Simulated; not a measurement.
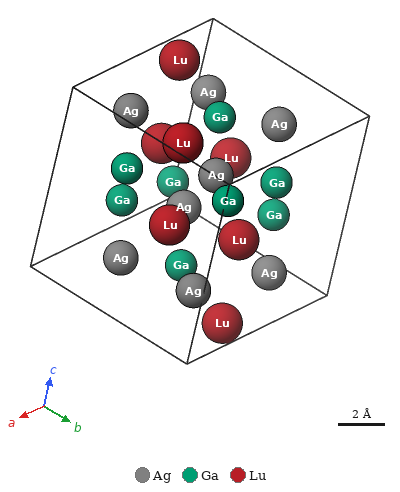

**Figure 1.** The structure (spheres-only view of the cell of the calculation, seen at an oblique angle). An atom can appear more than once, as a periodic image.

## Run report: Lu₇Ga₈Ag₈, single-point calculation (part 1 of 2)

- system: Lu₇Ga₈Ag₈ (defect cell, 23 atoms in the cell)
- method: DFT, PBEsol, plane waves, PAW, no spin polarisation

The structure derives from a Materials Project entry.

**What the program printed**
```
Engine: dft, aarch64-unknown-linux-gnu
Pseudopotentials: kind: paw
Pseudopotential: Ag, paw, valence charge 19, recommended cutoff 420 eV (normal), Ag.paw
Pseudopotential: Ga, paw, valence charge 13, recommended cutoff 420 eV (normal), Ga.paw
Pseudopotential: Lu, paw, valence charge 25, recommended cutoff 420 eV (normal), Lu.paw
Functional definition: PBEsol
  exchange = pbesol_x
  correlation = pbesol_c
Crystal: 23 atoms, lattice volume = 466.377 Å³
Basis set: ecut = 420 eV, 9133 PW (Γ), exchange–correlation on 128×128×144 points (8 copies of the dense FFT grid, shifted against one another)
Bands: 259, of which v1, the nominal top of the filled ones, is band 216 counted from 1 (215 counted from 0)
Symmetry: 1 space group operations
Space group: P1 (ITA 1), of the structure as read, at distance tolerance 7.8e-5 Å
k-points: 14 of 27 (time reversal used)
Non-local potential: Ag, projectors of the file, l = 0: 3, l = 1: 2, l = 2: 2, l = 3: 1
Non-local potential: Ga, projectors of the file, l = 0: 2, l = 1: 2, l = 2: 3, l = 3: 1
Non-local potential: Lu, projectors of the file, l = 0: 3, l = 1: 2, l = 2: 2, l = 3: 3
PAW form: soft (Blöchl's): semilocal exchange-correlation on the pseudo side does not see the compensation charge
PAW frozen core: Ag, regenerated for the run's functional, and the local potential with it (the file was generated under x = pbe(κ = 0.804, μ = 0.2195149727645171), c = pbe(β = 0.06672455060314922))
PAW frozen core: Ga, regenerated for the run's functional, and the local potential with it (the file was generated under x = pbe(κ = 0.804, μ = 0.2195149727645171), c = pbe(β = 0.06672455060314922))
PAW frozen core: Lu, regenerated for the run's functional, and the local potential with it (the file was generated under x = pbe(κ = 0.804, μ = 0.2195149727645171), c = pbe(β = 0.06672455060314922))
PAW one-centre angular grid: Ag, 590 points (default); XC on 64 Gauss nodes
PAW one-centre angular grid: Ga, 590 points (default); XC on 64 Gauss nodes
PAW one-centre angular grid: Lu, 590 points (default); XC on 64 Gauss nodes
Initial density: superposition of atomic densities (neutral atoms: chi_scale 0, normalization atom), corrected by the library's trained network
Initial wavefunctions: pseudopotential atomic-orbital guess
Functional: x = pbesol(κ = 0.804, μ = 0.12345679012345678), c = pbesol(β = 0.046)
SCF iter   1: F=—  HF=-192412.616573 eV  |F-HF|=—  |Δ(HF+E_count)|=         —  Δρ=6.10e-3  dr2=2.00e-1  ethr=1.77e-3  ⟨swp⟩=5.0  Hψ=15442  notcnv=0  defer=67
preconditioner: auto → LDOS  [metal: Δε(μ)=0.033 eV  Ē_g=12.934 eV  σ=0.050 eV  W_gap=0.36  n_scr=156 (ndim 8)  ℏωp=32.3 eV  f_vac=0.028  D(μ)=7.46/eV (n_scr^D=44)  β→1.0]
SCF iter   2: F=—  HF=-192412.703341 eV  |F-HF|=—  |Δ(HF+E_count)|=   8.68e-2  Δρ=1.05e-2  dr2=4.98e-1  ethr=4.63e-5  ⟨swp⟩=3.0  Hψ=10420  notcnv=0  defer=502
SCF iter   3: F=—  HF=-192412.569814 eV  |F-HF|=—  |Δ(HF+E_count)|=   1.34e-1  Δρ=1.28e-3  dr2=7.25e-3  ethr=4.63e-5  ⟨swp⟩=3.3  Hψ=6294  notcnv=0  defer=502
SCF iter   4: F=—  HF=-192412.566774 eV  |F-HF|=—  |Δ(HF+E_count)|=   3.04e-3  Δρ=4.33e-4  dr2=1.05e-3  ethr=1.68e-6  ⟨swp⟩=3.0  Hψ=8987  notcnv=0  defer=502
SCF iter   5: F=—  HF=-192412.566506 eV  |F-HF|=—  |Δ(HF+E_count)|=   2.68e-4  Δρ=1.24e-4  dr2=6.10e-5  ethr=2.44e-7  ⟨swp⟩=2.0  Hψ=6139  notcnv=0  defer=502
SCF iter   6: F=—  HF=-192412.566888 eV  |F-HF|=—  |Δ(HF+E_count)|=   3.82e-4  Δρ=6.02e-5  dr2=1.35e-5  ethr=1.42e-8  ⟨swp⟩=3.0  Hψ=8990  notcnv=0  defer=502
SCF iter   7: F=—  HF=-192412.566886 eV  |F-HF|=—  |Δ(HF+E_count)|=   1.87e-6  Δρ=2.97e-5  dr2=4.53e-6  ethr=3.13e-9  ⟨swp⟩=3.0  Hψ=7990  notcnv=0  defer=500
SCF iter   8: F=—  HF=-192412.566883 eV  |F-HF|=—  |Δ(HF+E_count)|=   2.73e-6  Δρ=5.95e-6  dr2=1.59e-7  ethr=1.05e-9  ⟨swp⟩=3.0  Hψ=8151  notcnv=0  defer=500
SCF iter   9: F=-192412.566883 eV  HF=-192412.566883 eV  |F-HF|=3.20e-9  |Δ(HF+E_count)|=   2.46e-8  Δρ=2.67e-6  dr2=2.13e-8  ethr=2.32e-11  ⟨swp⟩=13.3  Hψ=25647  notcnv=0
SCF 1 converged in 9 iterations: F = -192412.566883 eV  dr2 = 2.13e-8
  greatest PAW one-centre occupation: 1.001 electrons in one spin orbital (limit 2), on the Ag atom at site 0 (counted from 0), in its partial waves of l = 0
```

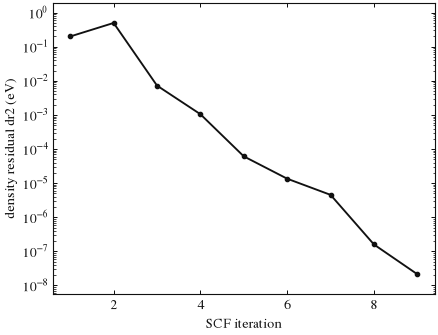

**Figure 2.** Convergence of the self-consistent field: density residual dr2 against the SCF iteration. The residual comes down, with one marked jump up, by a factor of about 2.5, at step 2.

```
SCF converged after 9 iterations
Free energy (F): -192412.566883 eV
Harris-Foulkes:  -192412.566883 eV  (|F-HF|=3.20e-9)
Internal energy: -192412.557571 eV  (E = F + TS)
E sigma→0 (E₀):  -192412.562227 eV
Entropy (-TS):   -0.009312 eV (-0.405 meV/atom)
Fermi energy:    14.119687 eV
--- Per-component energies (eV) ---
  E_band       = -2250.323343
  E_kinetic    = 8077.356163
  E_local      = -81507.009207  (includes V_loc(G=0)·N_el)
  E_nonlocal   = 8102.439704
  E_hartree    = 35654.823948
  E_xc         = -3547.269349
  E_vxc        = -4160.626427  (∫ρ·V_xc dr)
  E_paw        = -97022.616377  (= ΣΔE_a)
  E_vpaw       = -4072.144527  (= ΣTr[D̂ρ^β])
  E_aug_tail   = 0.001727  (compensation charges beyond the density's cutoff)
  E_ewald      = -62188.115090
  E_core_change = 17.830909  (= ΣΔE_core)
  E_smearing   = -0.009312  (= −TS)
  E_closure    = -0.000000  (closes the sum)
  Σ components = -192412.566883   (vs F -192412.566883, Δ=0.00e0)
--- Forces (eV/Å), atoms counted from 1 ---
  atom   1  Ag     0.00334512    -0.00255394    -0.00404091
  atom   2  Ag     0.00468450     0.00095240     0.00583117
  atom   3  Ag     0.00130999     0.00122068    -0.00214246
  atom   4  Ag    -0.00211698    -0.00572343     0.00052845
  atom   5  Ag    -0.00050026     0.00053860    -0.00229885
  atom   6  Ag     0.00111590     0.00011302     0.00335705
  atom   7  Ag     0.00171067     0.00165527     0.00163941
  atom   8  Ag     0.00092594    -0.00145980     0.00192172
  atom   9  Ga     0.00710772    -0.00208901    -0.00596519
  atom  10  Ga     0.00323726     0.00567637     0.00469674
  atom  11  Ga    -0.00255057    -0.00265929    -0.00204939
  atom  12  Ga    -0.00239151     0.00160859    -0.00418945
  atom  13  Ga    -0.00052662     0.00010569     0.00002425
  atom  14  Ga     0.00197467     0.00053153     0.00943475
  atom  15  Ga    -0.00497911     0.00531630    -0.00186416
  atom  16  Ga    -0.00008811    -0.00200936     0.00222641
  atom  17  Lu    -0.01352022    -0.01008498    -0.00401080
  atom  18  Lu     0.00220512    -0.00714186    -0.00453052
  atom  19  Lu     0.00496794     0.00680117    -0.00250798
  atom  20  Lu    -0.00690412    -0.00178712    -0.00804526
  atom  21  Lu    -0.00885599     0.01204173     0.00827014
  atom  22  Lu     0.00301424    -0.00491293    -0.00036269
  atom  23  Lu     0.00683514     0.00386173     0.00409096
  max |Σ_I F_I| component: 1.34e-5 eV/Å
--- Band table (eV; the first three rows and the last of 14) ---
  k-point 0: bands = ["-78.5177", "-78.4791", "-78.4184", "-78.4177", "-78.4171", "-78.3997", "-78.3994", "-78.3643", "-42.3169", "-42.2679", "-42.2674", "-42.2508", "-42.2191", "-42.2184", "-42.1042", "-42.0295", "-41.9980", "-41.9898", "-41.9762", "-41.9519", "-41.9439", "-41.9423", "-41.9326", "-41.9320", "-41.9300", "-41.9286", "-41.9181", "-41.9172", "-41.9021", "-41.8887", "-41.8702", "-41.8700", "-41.8409", "-41.8407", "-41.8330", "-41.8199", "-41.8147", "-41.8146", "-41.7949", "-13.0619",
      "-13.0153", "-12.9993", "-12.9933", "-12.9761", "-12.9760", "-12.9599", "-12.9558", "-12.9380", "-12.9282", "-12.9275", "-12.9230", "-12.9135", "-12.9028", "-12.8935", "-12.8921", "-12.8677", "-12.8039", "-12.7912", "-12.7826", "-12.7712", "-0.5461", "-0.5360", "-0.5352", "-0.5141", "-0.4499", "-0.4369", "-0.4303", "-0.4218", "-0.4216", "-0.4157", "-0.4046", "-0.4008", "-0.3872", "-0.3741", "-0.3665", "-0.3595", "-0.3437", "-0.3426", "-0.3402", "-0.3370",
      "-0.3308", "-0.3287", "-0.3251", "-0.3154", "-0.3103", "-0.3062", "-0.2944", "-0.2836", "-0.2806", "-0.2726", "-0.2557", "-0.2478", "-0.2395", "-0.2345", "-0.2250", "-0.2195", "-0.2132", "-0.1664", "-0.1651", "-0.1449", "4.9526", "6.3882", "6.4527", "6.5641", "7.0729", "7.5275", "7.6781", "7.6910", "8.1718", "8.3493", "8.4061", "8.4088", "8.4247", "8.4258", "8.5007", "8.5133", "8.5796", "8.6870", "8.7092", "8.7271",
      "8.8019", "8.8080", "8.8193", "8.8278", "8.8357", "8.8446", "8.8560", "8.8641", "8.8824", "8.8938", "8.9055", "8.9080", "8.9179", "8.9232", "8.9336", "8.9478", "8.9479", "8.9523", "8.9542", "8.9570", "8.9637", "8.9701", "8.9770", "8.9775", "8.9779", "8.9818", "8.9831", "8.9885", "8.9922", "8.9975", "8.9985", "9.0014", "9.0026", "9.0041", "9.0097", "9.0125", "9.0190", "9.0204", "9.0244", "9.0259",
      "9.0341", "9.0365", "9.0431", "9.0445", "9.0483", "9.0568", "9.0594", "9.0683", "9.0693", "9.0948", "9.1135", "9.1225", "9.1267", "9.1380", "9.1439", "9.1565", "9.1651", "9.1780", "9.2054", "9.2119", "9.2167", "9.2425", "9.2729", "9.2885", "9.3652", "9.3896", "9.4724", "9.5263", "9.5556", "9.5824", "9.5884", "9.6661", "9.6796", "9.7613", "9.9399", "9.9696", "10.3163", "10.3632", "10.4009", "10.5160",
      "10.5863", "10.6570", "10.8268", "11.4979", "12.6588", "12.8265", "12.9578", "13.1090", "13.2090", "13.6078", "13.6435", "13.8082", "13.9624", "14.0801", "14.3601", "14.3838", "14.4295", "14.5427", "14.6713", "14.8199", "15.1048", "15.3594", "15.5535", "15.7620", "15.9183", "16.0927", "16.1261", "16.5657", "16.6826", "16.7898", "16.8725", "16.8984", "17.1124", "17.2467", "17.3583", "17.3876", "17.4228", "17.5035", "17.5568", "17.6814",
      "17.7082", "17.9427", "17.9823", "18.1981", "18.4045", "18.4912", "18.7660", "18.7975", "18.9117", "19.0532", "19.1667", "19.2892", "19.3072", "19.3081", "19.4251", "19.5159", "19.6688", "20.1774", "20.3889"]
```

Time and hardware: the run behind this (23 atoms in its input) took 46 s of wall time on 8 threads of Arm Neoverse V2, with a peak memory of 5 GiB. Launch command: `dft run input.yaml --threads 8 --pin off --max-ram 14336MiB --backend cpu --events-out ev --progress --plain --runs-dir out`. The host was shared with other jobs. The program was a development build.
